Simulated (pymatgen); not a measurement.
# ZrGeSe: neutron powder diffraction

ZrGeSe, tetragonal, space group P4/nmm (No. 129), with a = 3.690 Å and c = 8.240 Å. What is shown is a simulation from the crystal structure: neutrons of 1.5402 Å, from 5° to 80°, kinematic theory, B factors of 0.7 to 0.9 Å². Lines under 2 % of the strongest are left out.

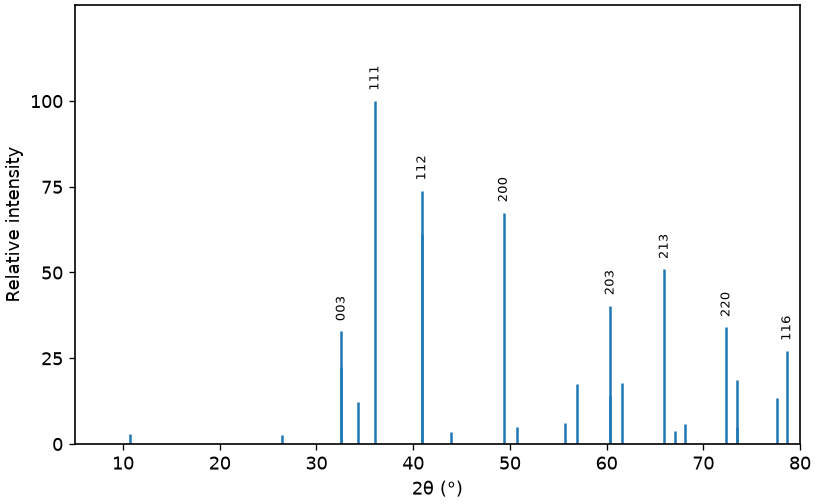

The highest line, (111), stands at 2θ = 36.07° (d = 2.487 Å). The next strongest, (112) at 40.90°, reaches 74 % of it. The lines (003), (004) and (005) are orders of reflection by the same planes, stacked along the long c axis. Towards low angles the pattern ends with (001) at 10.72°, from planes 8.240 Å apart.

The run (pymatgen, neutron powder pattern, ZrGeSe) took 1.5 s on 1 thread of Arm Neoverse V1, shared host.
